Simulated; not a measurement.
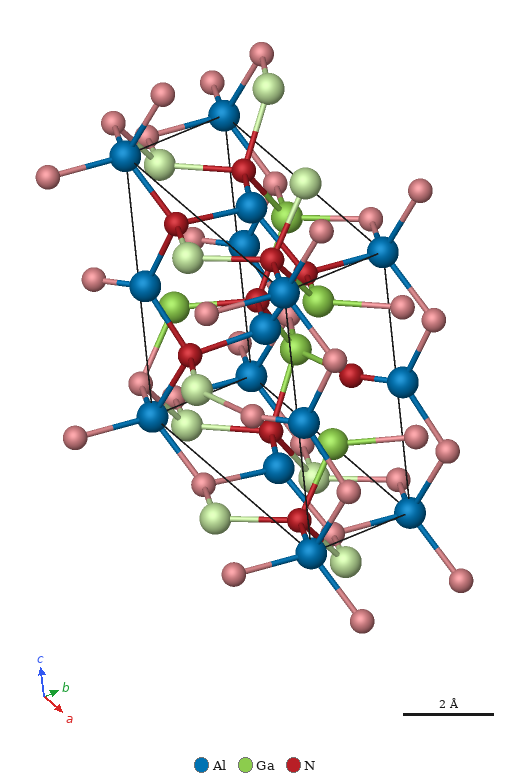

Figure 1. The structure as given in the input (ball-and-stick view of the cell of the calculation, seen slightly off an axis; neighbours outside the cell are drawn fainter).

**Al4Ga4N7 (charge +3): single-point calculation**

- system: Al4Ga4N7 (defect cell, 15 atoms in the cell, total charge +3)
- method: DFT PBE, scalar-relativistic, plane waves, PAW, no spin polarisation

The structure derives from a Materials Project entry. It belongs to a series of runs on one base structure; here: half-way along the straight path, unrelaxed. Figures and captions count atoms from 1; the log counts them from 0 in places.

Input:
```yaml
crystal:
  lattice:
    - [1.5861104024, -2.7472238034, 5.1427755738]
    - [1.5861104024, -2.7472238034, -5.1427755738]
    - [3.1722208049, 5.4944476068, 0.0]
  atoms:
    - { symbol: Al, position: [1.0354696424, 0.0091029985, 0.5155311073] }
    - { symbol: Al, position: [0.4878922078, 0.4961349992, 0.5130687405] }
    - { symbol: Al, position: [0.9972925973, 0.000251411, -0.0038119748] }
    - { symbol: Al, position: [0.4816779923, 0.4930585168, -0.0239075078] }
    - { symbol: Ga, position: [0.9337304097, 0.4093266578, 0.3186992926] }
    - { symbol: Ga, position: [0.3930139102, 0.9040932598, 0.321464945] }
    - { symbol: Ga, position: [0.9202531308, 0.4345580171, 0.8550495248] }
    - { symbol: Ga, position: [0.4151775825, 0.9219508113, 0.836890017] }
    - { symbol: "N", position: [0.2218881072, 0.1123455265, 0.3324345775] }
    - { symbol: "N", position: [0.7244658996, 0.6109515341, 0.8329016851] }
    - { symbol: "N", position: [0.2217322017, 0.1117538644, 0.8360018147] }
    - { symbol: "N", position: [0.7650304079, -0.1034776789, 0.4171341154] }
    - { symbol: "N", position: [0.3153509164, 0.6906499207, 0.502218507] }
    - { symbol: "N", position: [0.8085596415, 0.1827895266, -0.0044673147] }
    - { symbol: "N", position: [0.3163069778, 0.6886690096, 0.0007924701] }
total_charge: 3
basis:
  ecutwfc: 420
kpoints:
  mp_grid: { grid: [4, 4, 4] }
hamiltonian:
  xc: pbe
scf:
  occupations: { method: gaussian, width: 0.05 }
output:
  forces: true
  stress: true
  eigenvalues: true
```

Machine: 4 threads of Arm Neoverse V1, 24 GiB of memory available, shared host.

Command:
```bash
dft run input.yaml --threads 4 --pin off --max-ram 9216MiB --backend cpu --events-out ev --progress --plain --runs-dir out
```

What the program printed:
```
Engine: dft, aarch64-unknown-linux-gnu
Pseudopotentials: kind: paw
Pseudopotential: Al, paw, valence charge 3, recommended cutoff 420 eV (normal), Al.paw
Pseudopotential: Ga, paw, valence charge 13, recommended cutoff 420 eV (normal), Ga.paw
Pseudopotential: N, paw, valence charge 5, recommended cutoff 420 eV (normal), N.paw
Functional definition: PBE
  parameter kappa = 0.804
  parameter beta = 0.06672455060314922
  exchange = pbe_x(kappa = kappa, mu = beta*pi^2/3)
  correlation = pbe_c(beta = beta)
Crystal: 15 atoms, lattice volume = 179.273 Å³
Basis set: ecut = 420 eV, 3525 PW (Γ), exchange–correlation on 90×90×90 points (8 copies of the dense FFT grid, shifted against one another)
Bands: 63, of which v1, the nominal top of the filled ones, is band 48 counted from 1 (47 counted from 0)
Symmetry: 1 space group operations
Space group: P1 (ITA 1), of the structure as read, at distance tolerance 5.6e-5 Å
k-points: 36 of 64 (time reversal used)
Non-local potential: Al, projectors of the file, l = 0: 2, l = 1: 2, l = 2: 1
Non-local potential: Ga, projectors of the file, l = 0: 2, l = 1: 2, l = 2: 3, l = 3: 1
Non-local potential: N, projectors of the file, l = 0: 2, l = 1: 2, l = 2: 1
PAW form: soft (Blöchl's): semilocal exchange-correlation on the pseudo side does not see the compensation charge
PAW one-centre angular grid: Al, 110 points (default); XC on 64 Gauss nodes
PAW one-centre angular grid: Ga, 590 points (default); XC on 64 Gauss nodes
PAW one-centre angular grid: N, 110 points (default); XC on 64 Gauss nodes
Initial density: superposition of atomic densities (neutral atoms scaled as one to the charged cell's electrons: chi_scale 0, normalization atom), corrected by the library's trained network
Initial wavefunctions: pseudopotential atomic-orbital guess
Functional: x = pbe(κ = 0.804, μ = 0.2195149727645171), c = pbe(β = 0.06672455060314922)
SCF iter   1: F=—  HF=-20005.771379 eV  |F-HF|=—  |Δ(HF+E_count)|=         —  Δρ=1.02e-1  dr2=1.85e1  ethr=1.77e-3  ⟨swp⟩=6.0  Hψ=9071  notcnv=0  defer=138
preconditioner: auto → Resta (q_TF=auto, 2.459 Å⁻¹)  ε∞=3.5  [insulator: Δε(μ)=0.207 eV  Ē_g=17.147 eV  σ=0.050 eV  W_gap=0.52  n_scr=46 (ndim 8)  ℏωp=27.2 eV  f_vac=0.000  D(μ)=1.25/eV (n_scr^D=0)  ε∞_Penn≈3.5]
SCF iter   2: F=—  HF=-19999.968919 eV  |F-HF|=—  |Δ(HF+E_count)|=    5.80e0  Δρ=3.56e-2  dr2=4.01e0  ethr=1.77e-3  ⟨swp⟩=3.0  Hψ=4792  notcnv=0  defer=318
SCF iter   3: F=—  HF=-19998.498972 eV  |F-HF|=—  |Δ(HF+E_count)|=    1.47e0  Δρ=1.42e-2  dr2=7.11e-1  ethr=1.77e-3  ⟨swp⟩=2.9  Hψ=4183  notcnv=0  defer=315
SCF iter   4: F=—  HF=-19998.325816 eV  |F-HF|=—  |Δ(HF+E_count)|=   1.73e-1  Δρ=7.63e-3  dr2=9.60e-2  ethr=7.41e-4  ⟨swp⟩=2.7  Hψ=4350  notcnv=0  defer=321
SCF iter   5: F=—  HF=-19998.333204 eV  |F-HF|=—  |Δ(HF+E_count)|=   7.39e-3  Δρ=1.23e-3  dr2=4.20e-3  ethr=1.00e-4  ⟨swp⟩=2.1  Hψ=3824  notcnv=0  defer=322
SCF iter   6: F=—  HF=-19998.332035 eV  |F-HF|=—  |Δ(HF+E_count)|=   1.17e-3  Δρ=3.37e-4  dr2=2.66e-4  ethr=4.38e-6  ⟨swp⟩=2.0  Hψ=3673  notcnv=0  defer=142
automatic band count: iteration 6 solves 58 bands in place of 63: the levels show a gap, and the empty bands left out lie too high to hold charge; the band table lists the bands solved (type scf.n_extra_bands for more)
SCF iter   7: F=—  HF=-19998.332254 eV  |F-HF|=—  |Δ(HF+E_count)|=   2.19e-4  Δρ=1.99e-4  dr2=5.07e-5  ethr=2.77e-7  ⟨swp⟩=2.0  Hψ=3674  notcnv=0  defer=142
SCF iter   8: F=—  HF=-19998.332249 eV  |F-HF|=—  |Δ(HF+E_count)|=   5.33e-6  Δρ=8.07e-5  dr2=7.60e-6  ethr=5.29e-8  ⟨swp⟩=2.0  Hψ=3759  notcnv=0  defer=142
SCF iter   9: F=—  HF=-19998.332308 eV  |F-HF|=—  |Δ(HF+E_count)|=   5.96e-5  Δρ=1.77e-5  dr2=5.58e-7  ethr=7.92e-9  ⟨swp⟩=2.0  Hψ=3653  notcnv=0  defer=142
SCF iter  10: F=-19998.332309 eV  HF=-19998.332309 eV  |F-HF|=7.90e-9  |Δ(HF+E_count)|=   4.65e-7  Δρ=4.24e-6  dr2=3.68e-8  ethr=1.04e-10  ⟨swp⟩=12.8  Hψ=10155  notcnv=0
SCF 1 converged in 10 iterations: F = -19998.332309 eV  dr2 = 3.68e-8
  greatest PAW one-centre occupation: 0.995 electrons in one spin orbital (limit 2), on the Ga atom at site 6 (counted from 0), in its partial waves of l = 2
```

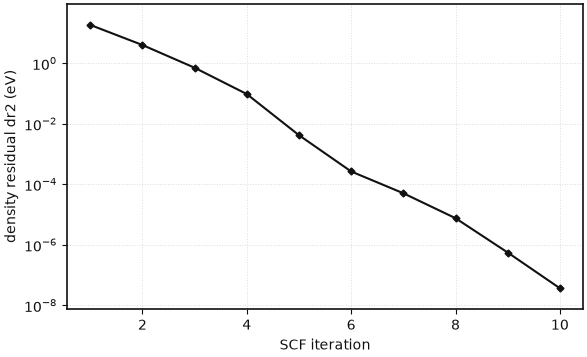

Figure 2. Convergence of the self-consistent field: density residual dr2 against the SCF iteration. The residual falls at every step.

```
SCF converged after 10 iterations
Free energy (F): -19998.332309 eV
Harris-Foulkes:  -19998.332309 eV  (|F-HF|=7.90e-9)
Internal energy: -19998.332244 eV  (E = F + TS)
E sigma→0 (E₀):  -19998.332276 eV
Entropy (-TS):   -0.000065 eV (-0.004 meV/atom)
Fermi energy:    7.895825 eV
--- Per-component energies (eV) ---
  E_band       = -102.225607
  E_kinetic    = 1451.382818
  E_local      = -10382.824500  (includes V_loc(G=0)·N_el)
  E_nonlocal   = 2071.126861
  E_hartree    = 4712.743520
  E_xc         = -830.322802
  E_vxc        = -849.475852  (∫ρ·V_xc dr)
  E_paw        = -10730.612701  (= ΣΔE_a)
  E_vpaw       = -1817.928549  (= ΣTr[D̂ρ^β])
  E_aug_tail   = 0.000283  (compensation charges beyond the density's cutoff)
  E_ewald      = -6289.825723
  E_smearing   = -0.000065  (= −TS)
  E_closure    = 0.000000  (closes the sum)
  E_deformation_potential = 49.698133  (in the stress; not in F)
  Σ components = -19998.332309   (vs F -19998.332309, Δ=0.00e0)
--- Forces (eV/Å), atoms counted from 1 ---
  atom   1  Al    22.04597321   -12.16240965    19.53562391
  atom   2  Al     0.54441272    -0.80836867    -0.35610257
  atom   3  Al    -0.08270450    -0.10232180     0.32843531
  atom   4  Al     0.79124360    -0.03710759    -0.70178146
  atom   5  Ga     0.29947613     0.14423565     0.75633007
  atom   6  Ga     0.61916654    -0.74098740     1.79788765
  atom   7  Ga     0.58546835    -0.33754204    -0.01207114
  atom   8  Ga    -0.11601099     0.49334028    -0.34915533
  atom   9  N      0.69581670    -1.43770576     0.75033163
  atom  10  N     -0.19945303     0.04624585     0.16319766
  atom  11  N      1.70902502     0.18567094     0.71464502
  atom  12  N    -24.27266944    13.73701726   -21.00943274
  atom  13  N     -0.60712850     1.19768065    -0.85748056
  atom  14  N     -0.14236891    -0.06329647    -0.23816681
  atom  15  N     -1.87025352    -0.11442058    -0.52226642
  max |Σ_I F_I| component: 3.07e-5 eV/Å
--- Stress (GPa, compression-positive) ---
       36.010827      -8.024457      20.428814
       -8.024444      21.948299     -10.141231
       20.428836     -10.141281      26.734399
  P = ⅓ Tr σ = 28.2312 GPa (282.312 kbar)
--- Band table (eV; the first three rows and the last of 36) ---
  k-point 0: bands = ["-7.9386", "-7.4625", "-7.0479", "-6.7070", "-6.4116", "-6.3771", "-6.3370", "-6.2937", "-6.0122", "-5.9125", "-5.8881", "-5.5288", "-5.5138", "-5.5041", "-5.3794", "-5.3196", "-5.2014", "-5.1480", "-5.0681", "-4.8105", "-4.7601", "-4.7162", "-4.6322", "-4.3890", "-4.2510", "-3.9602", "-3.7669", "1.0934", "1.4468", "2.0583", "2.0988", "2.3449", "2.9476", "3.6538", "4.5607", "4.7073", "5.4133", "5.4653", "5.7979", "5.8359", "5.9979", "6.1606", "6.2295", "6.3301", "6.7484", "6.9325", "7.1431", "7.7091", "7.9777", "10.5578", "11.0785", "12.0066", "12.2097", "12.5846", "12.8850", "13.2666", "13.8013", "13.9130"]
  k-point 1: bands = ["-7.8415", "-7.4903", "-7.0252", "-6.6905", "-6.4431", "-6.3966", "-6.3505", "-6.2931", "-6.0249", "-5.9443", "-5.8922", "-5.5248", "-5.5118", "-5.5027", "-5.3760", "-5.3180", "-5.2018", "-5.1653", "-5.0753", "-4.8277", "-4.7687", "-4.7215", "-4.6837", "-4.5095", "-4.2072", "-3.9904", "-3.7152", "1.3755", "1.6991", "2.1938", "2.2983", "2.4879", "2.9893", "3.5890", "4.3345", "5.0104", "5.1428", "5.2595", "5.3188", "5.5185", "5.8106", "5.9729", "6.0886", "6.3307", "6.7834", "7.0866", "7.1393", "7.5963", "8.2029", "10.5660", "11.2359", "12.0951", "12.2739", "12.6897", "13.0198", "13.4142", "13.6954", "14.2956"]
  k-point 2: bands = ["-7.6923", "-7.5627", "-6.9972", "-6.6498", "-6.5473", "-6.4006", "-6.3515", "-6.2928", "-6.0447", "-5.9641", "-5.8979", "-5.5228", "-5.5147", "-5.4942", "-5.3705", "-5.3143", "-5.2049", "-5.1847", "-5.0771", "-4.8833", "-4.7855", "-4.7683", "-4.6811", "-4.5586", "-4.1455", "-4.0409", "-3.6932", "1.5942", "2.1105", "2.2367", "2.4612", "2.7824", "3.2286", "3.8491", "4.1894", "4.3428", "4.5460", "4.6659", "5.1539", "5.5255", "5.7943", "5.9598", "6.0482", "6.4194", "6.8745", "7.0978", "7.2557", "7.4454", "8.2884", "10.6162", "11.1207", "12.2384", "12.4309", "12.6613", "12.9521", "13.7529", "14.1458", "14.5575"]
  k-point 35: bands = ["-7.6241", "-7.5094", "-6.9084", "-6.6110", "-6.5074", "-6.3900", "-6.3545", "-6.2922", "-6.0791", "-6.0230", "-5.9153", "-5.5227", "-5.5108", "-5.4820", "-5.4090", "-5.3163", "-5.1935", "-5.1632", "-5.0864", "-5.0341", "-4.8173", "-4.7584", "-4.7418", "-4.6753", "-4.4318", "-4.0552", "-3.6154", "1.7264", "2.3725", "2.9399", "3.0408", "3.1309", "3.3943", "3.7225", "4.0345", "4.3966", "4.6575", "4.7711", "5.0154", "5.3750", "5.5249", "5.6580", "5.8610", "6.0218", "6.2924", "6.5822", "7.3198", "7.5872", "8.9390", "9.9906", "11.2380", "11.4003", "12.4390", "12.4758", "13.0888", "13.8955", "14.0437", "14.8763"]
```

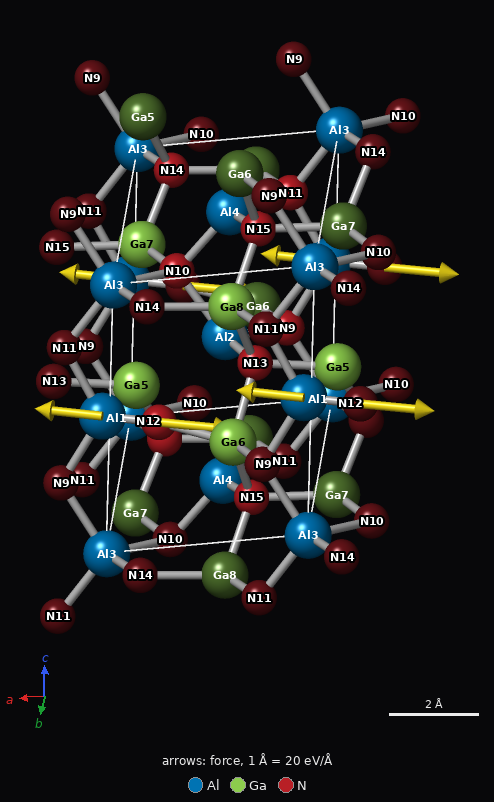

Figure 3. Forces on the atoms as yellow arrows (ball-and-stick view of the cell of the calculation, seen at an oblique angle; neighbours outside the cell are drawn fainter; atoms are numbered from 1 in the order of the input); the smallest are left out. The largest act on N12 (34.92 eV/Å); Al1 (31.87 eV/Å). The geometry is not a stationary point of this energy.

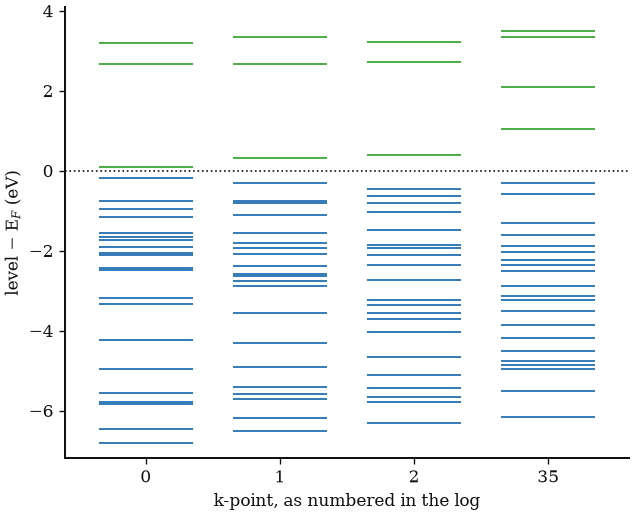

Figure 4. Kohn–Sham levels near the Fermi level (dotted) at the few k-points that the log prints; levels within 0.02 eV of each other stand side by side. Among these points the highest filled and lowest empty levels are 0.27 eV apart; the gap on the full mesh, 0.17 eV, has an edge at a point that isn't printed.

Summary:

| quantity | value |
| --- | --- |
| outcome | converged |
| electrons treated | 96 |
| free energy | −19998.3323 eV |
| Fermi energy | 7.896 eV |
| gap on the k-point mesh | 0.17 eV |
| pressure | 28.23 GPa |
| largest force (length of the vector) | 34.918 eV/Å |
| wall time | 13 s (CPU time 50 s) |
| peak memory | 0.69 GiB |
